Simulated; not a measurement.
**Run report: BaPbO3, geometry relaxation (part 1 of 2)**

System: BaPbO3 (Pm-3m, 5 atoms in the cell).
Method: DFT, PBEsol, PAW with the program's default frozen-core files, scalar-relativistic, no spin polarisation.

The structure derives from a Materials Project entry. It belongs to a series of runs on one base structure; here: product relaxed, PAW files. Figures and captions count atoms from 1; the log counts them from 0 in places.

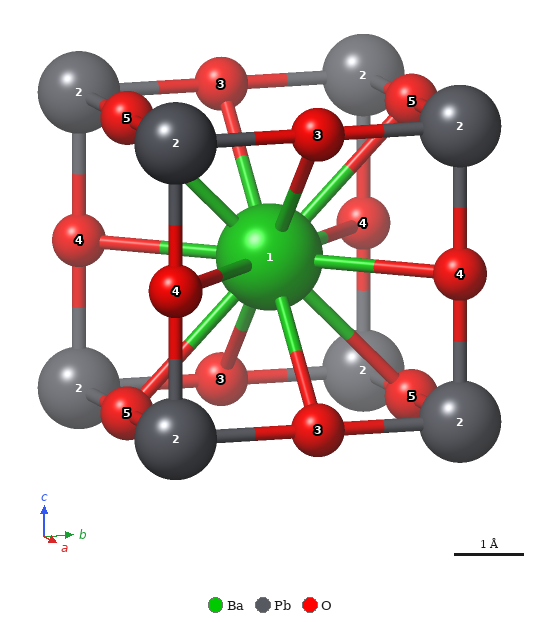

The input geometry (ball-and-stick view of the cell of the calculation, seen slightly off an axis; atoms are numbered from 1 in the order of the input).

The input:
```yaml
crystal:
  lattice:
    - [4.362221, 0.0, 0.0]
    - [0.0, 4.362221, 0.0]
    - [0.0, 0.0, 4.362221]
  atoms:
    - { symbol: Ba, position: [0.5, 0.5, 0.5] }
    - { symbol: Pb, position: [0.0, 0.0, 0.0] }
    - { symbol: O, position: [0.0, 0.5, 0.0] }
    - { symbol: O, position: [0.0, 0.0, 0.5] }
    - { symbol: O, position: [0.5, 0.0, 0.0] }
kpoints:
  mp_grid: { grid: [8, 8, 8] }
scf:
  occupations: { method: fermi_dirac, width: 0.05 }
hamiltonian:
  xc: pbesol
  pseudopotentials: { kind: paw }
output:
  forces: true
  stress: true
  eigenvalues: true
relax:
  f_tol: 0.005
  max_steps: 50
  cell: {}
```

Launch command:
```bash
dft run input.yaml --threads 2 --pin off --max-ram 5120MiB --backend cpu --events-out ev --progress --plain --runs-dir out
```

Log:
```
Engine: dft, aarch64-unknown-linux-gnu
Pseudopotentials: kind: paw
Pseudopotential: Ba, paw, valence charge 10, recommended cutoff 420 eV (normal), Ba.paw
Pseudopotential: Pb, paw, valence charge 14, recommended cutoff 420 eV (normal), Pb.paw
Pseudopotential: O, paw, valence charge 6, recommended cutoff 420 eV (normal), O.paw
Functional definition: PBEsol
  exchange = pbesol_x
  correlation = pbesol_c
Crystal: 5 atoms, lattice volume = 83.009 Å³
Basis set: ecut = 420 eV, 1647 PW (Γ), exchange–correlation on 60×60×60 points (8 copies of the dense FFT grid, shifted against one another)
Bands: 26, of which v1, the nominal top of the filled ones, is band 21 counted from 1 (20 counted from 0)
Symmetry: 48 space group operations
Space group: Pm-3m (ITA 221), of the structure as read, at distance tolerance 4.4e-5 Å
k-points: 35 of 512
Non-local potential: Ba, projectors of the file, l = 0: 3, l = 1: 2, l = 2: 2, l = 3: 2
Non-local potential: Pb, projectors of the file, l = 0: 2, l = 1: 2, l = 2: 2, l = 3: 2
Non-local potential: O, projectors of the file, l = 0: 2, l = 1: 2, l = 2: 1
PAW form: soft (Blöchl's): semilocal exchange-correlation on the pseudo side does not see the compensation charge
PAW frozen core: Ba, regenerated for the run's functional, and the local potential with it (the file was generated under x = pbe(κ = 0.804, μ = 0.2195149727645171), c = pbe(β = 0.06672455060314922))
PAW frozen core: Pb, regenerated for the run's functional, and the local potential with it (the file was generated under x = pbe(κ = 0.804, μ = 0.2195149727645171), c = pbe(β = 0.06672455060314922))
PAW frozen core: O, regenerated for the run's functional, and the local potential with it (the file was generated under x = pbe(κ = 0.804, μ = 0.2195149727645171), c = pbe(β = 0.06672455060314922))
PAW one-centre angular grid: Ba, 194 points (default); XC on 64 Gauss nodes
PAW one-centre angular grid: Pb, 590 points (default); XC on 64 Gauss nodes
PAW one-centre angular grid: O, 110 points (default); XC on 64 Gauss nodes
Initial density: superposition of atomic densities (neutral atoms: chi_scale 0, normalization atom), corrected by the library's trained network
Initial wavefunctions: pseudopotential atomic-orbital guess
Functional: x = pbesol(κ = 0.804, μ = 0.12345679012345678), c = pbesol(β = 0.046)
SCF iter   1: F=—  HF=-19301.100312 eV  |F-HF|=—  |Δ(HF+E_count)|=         —  Δρ=1.53e-2  dr2=1.72e-1  ethr=1.77e-3  ⟨swp⟩=9.4  Hψ=5644  notcnv=0
preconditioner: auto → Resta (q_TF=auto, 2.435 Å⁻¹)  ε∞=4.0  [insulator: Δε(μ)=0.198 eV  Ē_g=15.276 eV  σ=0.050 eV  W_gap=0.58  n_scr=18 (ndim 8)  ℏωp=26.4 eV  f_vac=0.003  D(μ)=1.26/eV (n_scr^D=6)  ε∞_Penn≈4.0]
SCF iter   2: F=—  HF=-19301.057775 eV  |F-HF|=—  |Δ(HF+E_count)|=   4.25e-2  Δρ=3.99e-3  dr2=1.55e-2  ethr=4.09e-4  ⟨swp⟩=2.5  Hψ=1638  notcnv=0  defer=27
SCF iter   3: F=—  HF=-19301.054513 eV  |F-HF|=—  |Δ(HF+E_count)|=   3.26e-3  Δρ=1.10e-3  dr2=5.21e-4  ethr=3.68e-5  ⟨swp⟩=2.0  Hψ=1244  notcnv=0  defer=27
SCF iter   4: F=—  HF=-19301.054518 eV  |F-HF|=—  |Δ(HF+E_count)|=   5.51e-6  Δρ=2.98e-4  dr2=8.53e-5  ethr=1.24e-6  ⟨swp⟩=2.2  Hψ=1365  notcnv=0  defer=27
SCF iter   5: F=—  HF=-19301.054298 eV  |F-HF|=—  |Δ(HF+E_count)|=   2.20e-4  Δρ=4.85e-5  dr2=3.18e-6  ethr=2.03e-7  ⟨swp⟩=2.1  Hψ=1238  notcnv=0  defer=27
SCF iter   6: F=—  HF=-19301.054299 eV  |F-HF|=—  |Δ(HF+E_count)|=   7.91e-7  Δρ=1.27e-5  dr2=1.47e-7  ethr=7.57e-9  ⟨swp⟩=2.1  Hψ=1351  notcnv=0  defer=27
SCF iter   7: F=-19301.054299 eV  HF=-19301.054299 eV  |F-HF|=9.50e-9  |Δ(HF+E_count)|=   1.11e-8  Δρ=4.47e-6  dr2=1.16e-8  ethr=2.38e-10  ⟨swp⟩=12.2  Hψ=5244  notcnv=0
SCF 1 converged in 7 iterations: F = -19301.054299 eV  dr2 = 1.16e-8
  greatest PAW one-centre occupation: 0.986 electrons in one spin orbital (limit 2), on the Pb atom at site 1 (counted from 0), in its partial waves of l = 2
relax step   1: F+E_penalty+E_count = -19301.05429875 eV  Δ(F+E_penalty+E_count) = +0.000e0 eV  max|allowed force component| = 7.310e-30 eV/Å  Δτ_max = 0.0000 Å  P = -5.352 GPa  Ω = 83.009 Å³  (7 SCF iters, dr2 threshold 1.00e-7 eV, accepted)
Crystal: 5 atoms, lattice volume = 77.447 Å³
Basis set: ecut = 420 eV, 1503 PW (Γ), exchange–correlation on 60×60×60 points (8 copies of the dense FFT grid, shifted against one another)
Initial density: handed on by an earlier stage of this run
Initial wavefunctions: those handed on with the density
iter 1 solved again at ethr=8.36e-5 eV; its pass at ethr=3.10e-3 eV (dr2=3.51e-2 eV) is discarded
SCF iter   1: F=—  HF=-19301.150977 eV  |F-HF|=—  |Δ(HF+E_count)|=         —  Δρ=7.17e-3  dr2=3.52e-2  ethr=8.36e-5  ⟨swp⟩=1.9  Hψ=6517  notcnv=0
preconditioner: auto → Resta (q_TF=auto, 2.464 Å⁻¹)  ε∞=4.0  [insulator: Δε(μ)=0.289 eV  Ē_g=15.671 eV  σ=0.050 eV  W_gap=0.71  n_scr=18 (ndim 8)  ℏωp=27.3 eV  f_vac=0.000  D(μ)=0.43/eV (n_scr^D=0)  ε∞_Penn≈4.0]
SCF iter   2: F=—  HF=-19301.143319 eV  |F-HF|=—  |Δ(HF+E_count)|=   7.66e-3  Δρ=3.12e-3  dr2=8.57e-3  ethr=8.36e-5  ⟨swp⟩=2.6  Hψ=1391  notcnv=0
SCF iter   3: F=—  HF=-19301.140727 eV  |F-HF|=—  |Δ(HF+E_count)|=   2.59e-3  Δρ=7.92e-4  dr2=7.59e-4  ethr=2.04e-5  ⟨swp⟩=2.7  Hψ=1493  notcnv=0
SCF iter   4: F=—  HF=-19301.140469 eV  |F-HF|=—  |Δ(HF+E_count)|=   2.58e-4  Δρ=1.35e-4  dr2=1.43e-5  ethr=1.81e-6  ⟨swp⟩=2.6  Hψ=1688  notcnv=0
SCF iter   5: F=—  HF=-19301.140292 eV  |F-HF|=—  |Δ(HF+E_count)|=   1.77e-4  Δρ=1.87e-5  dr2=2.80e-7  ethr=1.19e-9  ⟨swp⟩=9.0  Hψ=6466  notcnv=0
SCF iter   6: F=-19301.140292 eV  HF=-19301.140292 eV  |F-HF|=7.75e-9  |Δ(HF+E_count)|=   6.69e-8  Δρ=4.97e-6  dr2=2.13e-8  ethr=6.66e-10  ⟨swp⟩=3.1  Hψ=3484  notcnv=0
SCF 2 converged in 6 iterations: F = -19301.140292 eV  dr2 = 2.13e-8
  greatest PAW one-centre occupation: 0.987 electrons in one spin orbital (limit 2), on the Pb atom at site 1 (counted from 0), in its partial waves of l = 2
relax step   2: F+E_penalty+E_count = -19301.14029212 eV  Δ(F+E_penalty+E_count) = -8.599e-2 eV  max|allowed force component| = 2.827e-30 eV/Å  Δτ_max = 0.0000 Å  P = +1.962 GPa  Ω = 77.447 Å³  energy of the carried Pulay correction = +1.769e-2 eV  (6 SCF iters, dr2 threshold 5.00e-7 eV, accepted)
Crystal: 5 atoms, lattice volume = 78.864 Å³
Basis set: ecut = 420 eV, 1551 PW (Γ), exchange–correlation on 60×60×60 points (8 copies of the dense FFT grid, shifted against one another)
iter 1 solved again at ethr=6.31e-6 eV; its pass at ethr=3.10e-3 eV (dr2=2.65e-3 eV) is discarded
SCF iter   1: F=—  HF=-19301.144052 eV  |F-HF|=—  |Δ(HF+E_count)|=         —  Δρ=1.98e-3  dr2=2.62e-3  ethr=6.31e-6  ⟨swp⟩=2.5  Hψ=6332  notcnv=0
preconditioner: auto → Resta (q_TF=auto, 2.456 Å⁻¹)  ε∞=4.0  [insulator: Δε(μ)=0.188 eV  Ē_g=15.611 eV  σ=0.050 eV  W_gap=0.70  n_scr=18 (ndim 8)  ℏωp=27.1 eV  f_vac=0.000  D(μ)=0.60/eV (n_scr^D=0)  ε∞_Penn≈4.0]
SCF iter   2: F=—  HF=-19301.143499 eV  |F-HF|=—  |Δ(HF+E_count)|=   5.54e-4  Δρ=8.31e-4  dr2=5.78e-4  ethr=6.23e-6  ⟨swp⟩=2.6  Hψ=1482  notcnv=0
SCF iter   3: F=—  HF=-19301.143339 eV  |F-HF|=—  |Δ(HF+E_count)|=   1.59e-4  Δρ=2.05e-4  dr2=5.29e-5  ethr=1.38e-6  ⟨swp⟩=2.8  Hψ=1594  notcnv=0
SCF iter   4: F=—  HF=-19301.143134 eV  |F-HF|=—  |Δ(HF+E_count)|=   2.05e-4  Δρ=3.41e-5  dr2=1.00e-6  ethr=1.26e-7  ⟨swp⟩=2.9  Hψ=1755  notcnv=0
iter 5 did not close the SCF: its close was put off for the readings that it lacked (scf_convergence_deferred on its scf_iter line)
SCF iter   5: F=-19301.143133 eV  HF=-19301.143134 eV  |F-HF|=8.15e-9  |Δ(HF+E_count)|=   2.68e-7  Δρ=5.17e-6  dr2=2.46e-8  ethr=2.38e-9  ⟨swp⟩=2.5  Hψ=1630  notcnv=0
SCF iter   6: F=-19301.143134 eV  HF=-19301.143134 eV  |F-HF|=2.58e-10  |Δ(HF+E_count)|=   3.62e-9  Δρ=1.20e-6  dr2=1.01e-9  ethr=5.85e-11  ⟨swp⟩=5.1  Hψ=4571  notcnv=0
SCF 3 converged in 6 iterations: F = -19301.143134 eV  dr2 = 1.01e-9
relax step   3: F+E_penalty+E_count = -19301.14313351 eV  Δ(F+E_penalty+E_count) = -2.841e-3 eV  max|allowed force component| = 1.359e-29 eV/Å  Δτ_max = 0.0000 Å  P = -0.231 GPa  Ω = 78.864 Å³  energy of the carried Pulay correction = +1.307e-2 eV  (6 SCF iters, dr2 threshold 5.00e-7 eV, accepted)
Crystal: 5 atoms, lattice volume = 78.713 Å³
iter 1 solved again at ethr=7.14e-8 eV; its pass at ethr=3.10e-3 eV (dr2=3.00e-5 eV) is discarded
SCF iter   1: F=—  HF=-19301.143930 eV  |F-HF|=—  |Δ(HF+E_count)|=         —  Δρ=2.07e-4  dr2=2.93e-5  ethr=7.14e-8  ⟨swp⟩=3.1  Hψ=5885  notcnv=0
preconditioner: auto → Resta (q_TF=auto, 2.457 Å⁻¹)  ε∞=4.0  [insulator: Δε(μ)=0.205 eV  Ē_g=15.614 eV  σ=0.050 eV  W_gap=0.72  n_scr=18 (ndim 8)  ℏωp=27.1 eV  f_vac=0.000  D(μ)=0.55/eV (n_scr^D=0)  ε∞_Penn≈4.0]
SCF iter   2: F=—  HF=-19301.143739 eV  |F-HF|=—  |Δ(HF+E_count)|=   1.91e-4  Δρ=8.67e-5  dr2=6.48e-6  ethr=6.98e-8  ⟨swp⟩=2.6  Hψ=1490  notcnv=0
SCF iter   3: F=—  HF=-19301.143737 eV  |F-HF|=—  |Δ(HF+E_count)|=   1.82e-6  Δρ=2.28e-5  dr2=6.43e-7  ethr=1.54e-8  ⟨swp⟩=2.7  Hψ=1462  notcnv=0
iter 4 did not close the SCF: its close was put off for the readings that it lacked (scf_convergence_deferred on its scf_iter line)
SCF iter   4: F=-19301.143737 eV  HF=-19301.143737 eV  |F-HF|=5.26e-9  |Δ(HF+E_count)|=   2.06e-7  Δρ=3.65e-6  dr2=1.11e-8  ethr=1.53e-9  ⟨swp⟩=3.1  Hψ=1761  notcnv=0
iter 5 did not close the SCF: its close was put off for the readings that it lacked (scf_convergence_deferred on its scf_iter line)
SCF iter   5: F=-19301.143737 eV  HF=-19301.143737 eV  |F-HF|=2.55e-11  |Δ(HF+E_count)|=   3.05e-9  Δρ=4.53e-7  dr2=1.76e-10  ethr=2.64e-11  ⟨swp⟩=2.5  Hψ=1672  notcnv=0
SCF iter   6: F=-19301.143737 eV  HF=-19301.143737 eV  |F-HF|=0.00e0  |Δ(HF+E_count)|=  6.55e-11  Δρ=1.28e-7  dr2=1.21e-11  ethr=1.00e-12  ⟨swp⟩=3.3  Hψ=3429  notcnv=0
SCF 4 converged in 6 iterations: F = -19301.143737 eV  dr2 = 1.21e-11
relax step   4: F+E_penalty+E_count = -19301.14373709 eV  Δ(F+E_penalty+E_count) = -6.036e-4 eV  max|allowed force component| = 2.873e-30 eV/Å  Δτ_max = 0.0000 Å  P = -0.009 GPa  Ω = 78.713 Å³  energy of the carried Pulay correction = +1.356e-2 eV  (6 SCF iters, dr2 threshold 1.33e-7 eV, accepted)
Initial wavefunctions: pseudopotential atomic-orbital guess (no wavefunctions were taken with the density)
iter 1 solved again at ethr=8.77e-7 eV; its pass at ethr=3.10e-3 eV (dr2=3.68e-4 eV) is discarded
SCF iter   1: F=—  HF=-19301.133759 eV  |F-HF|=—  |Δ(HF+E_count)|=         —  Δρ=3.58e-4  dr2=1.51e-5  ethr=8.77e-7  ⟨swp⟩=3.1  Hψ=7931  notcnv=0
preconditioner: auto → Resta (q_TF=auto, 2.457 Å⁻¹)  ε∞=4.0  [insulator: Δε(μ)=0.204 eV  Ē_g=15.615 eV  σ=0.050 eV  W_gap=0.72  n_scr=18 (ndim 8)  ℏωp=27.1 eV  f_vac=0.000  D(μ)=0.56/eV (n_scr^D=0)  ε∞_Penn≈4.0]
SCF iter   2: F=—  HF=-19301.133585 eV  |F-HF|=—  |Δ(HF+E_count)|=   1.73e-4  Δρ=1.69e-4  dr2=2.84e-6  ethr=3.60e-8  ⟨swp⟩=2.3  Hψ=1492  notcnv=0
SCF iter   3: F=—  HF=-19301.133591 eV  |F-HF|=—  |Δ(HF+E_count)|=   6.09e-6  Δρ=3.37e-5  dr2=1.21e-7  ethr=6.77e-9  ⟨swp⟩=2.3  Hψ=1385  notcnv=0
SCF iter   4: F=—  HF=-19301.133592 eV  |F-HF|=—  |Δ(HF+E_count)|=   2.27e-7  Δρ=1.07e-6  dr2=2.43e-10  ethr=2.88e-10  ⟨swp⟩=2.1  Hψ=1604  notcnv=0
iter 5 did not close the SCF: its close was put off for the readings that it lacked (scf_convergence_deferred on its scf_iter line)
SCF iter   5: F=-19301.133592 eV  HF=-19301.133592 eV  |F-HF|=3.64e-12  |Δ(HF+E_count)|=  3.20e-10  Δρ=2.56e-7  dr2=3.27e-11  ethr=1.00e-12  ⟨swp⟩=2.8  Hψ=1798  notcnv=0
SCF iter   6: F=-19301.133592 eV  HF=-19301.133592 eV  |F-HF|=3.64e-12  |Δ(HF+E_count)|=  1.82e-11  Δρ=4.55e-8  dr2=1.48e-12  ethr=1.00e-12  ⟨swp⟩=6.6  Hψ=4779  notcnv=0
SCF 5 converged in 6 iterations: F = -19301.133592 eV  dr2 = 1.48e-12
relax step   5: F+E_penalty+E_count = -19301.13359171 eV  Δ(F+E_penalty+E_count) = +1.015e-2 eV  max|allowed force component| = 5.746e-30 eV/Å  Δτ_max = 0.0000 Å  P = -0.250 GPa  Ω = 78.713 Å³  stress off target by 2.50e-1 GPa  SCF on the basis re-selected at this cell (its energy is not comparable with the rows above)  (6 SCF iters)
basis re-selected at this cell: Δ(F+E_penalty+E_count) = +1.015e-2 eV, ΔP = -0.242 GPa vs the last step (what re-selecting the basis moved, of the pressure what is left beyond the Pulay correction that the steps carried, after the strain that the cell walked since its last selection, with what the two solves' SCF thresholds leave and, on support functions, any second-order correction that the steps lacked; it is no measure of the basis error at this ecutwfc). This SCF's stress stands 2.50e-1 GPa from its target on what of the cell is left free (relax.cell.stress_tol is 5.00e-2 GPa) and its largest allowed force component is 5.75e-30 eV/Å (relax.f_tol is 5.00e-3 eV/Å): not within both, so this SCF does not close the relaxation
Crystal: 5 atoms, lattice volume = 78.546 Å³
iter 1 solved again at ethr=8.69e-8 eV; its pass at ethr=3.10e-3 eV (dr2=3.65e-5 eV) is discarded
SCF iter   1: F=—  HF=-19301.134448 eV  |F-HF|=—  |Δ(HF+E_count)|=         —  Δρ=2.30e-4  dr2=3.57e-5  ethr=8.69e-8  ⟨swp⟩=3.0  Hψ=5803  notcnv=0
preconditioner: auto → Resta (q_TF=auto, 2.458 Å⁻¹)  ε∞=4.0  [insulator: Δε(μ)=0.210 eV  Ē_g=15.625 eV  σ=0.050 eV  W_gap=0.72  n_scr=18 (ndim 8)  ℏωp=27.2 eV  f_vac=0.000  D(μ)=0.54/eV (n_scr^D=0)  ε∞_Penn≈4.0]
SCF iter   2: F=—  HF=-19301.134258 eV  |F-HF|=—  |Δ(HF+E_count)|=   1.90e-4  Δρ=9.56e-5  dr2=7.80e-6  ethr=8.51e-8  ⟨swp⟩=2.5  Hψ=1412  notcnv=0
SCF iter   3: F=—  HF=-19301.134256 eV  |F-HF|=—  |Δ(HF+E_count)|=   2.19e-6  Δρ=2.51e-5  dr2=7.86e-7  ethr=1.86e-8  ⟨swp⟩=2.7  Hψ=1522  notcnv=0
iter 4 did not close the SCF: its close was put off for the readings that it lacked (scf_convergence_deferred on its scf_iter line)
SCF iter   4: F=-19301.134255 eV  HF=-19301.134255 eV  |F-HF|=6.56e-9  |Δ(HF+E_count)|=   2.55e-7  Δρ=4.08e-6  dr2=1.37e-8  ethr=1.87e-9  ⟨swp⟩=3.0  Hψ=1767  notcnv=0
iter 5 did not close the SCF: its close was put off for the readings that it lacked (scf_convergence_deferred on its scf_iter line)
SCF iter   5: F=-19301.134255 eV  HF=-19301.134255 eV  |F-HF|=1.09e-11  |Δ(HF+E_count)|=   4.17e-9  Δρ=5.02e-7  dr2=2.20e-10  ethr=3.25e-11  ⟨swp⟩=2.4  Hψ=1614  notcnv=0
SCF iter   6: F=-19301.134255 eV  HF=-19301.134255 eV  |F-HF|=3.64e-12  |Δ(HF+E_count)|=  6.18e-11  Δρ=1.35e-7  dr2=1.30e-11  ethr=1.00e-12  ⟨swp⟩=2.9  Hψ=3455  notcnv=0
SCF 6 converged in 6 iterations: F = -19301.134255 eV  dr2 = 1.30e-11
```

Timing: the run behind this (5 atoms in its input) took 21 s of wall time on 2 threads of Arm Neoverse V1, with a peak memory of 0.41 GiB. The host was shared, and the program was a development build.
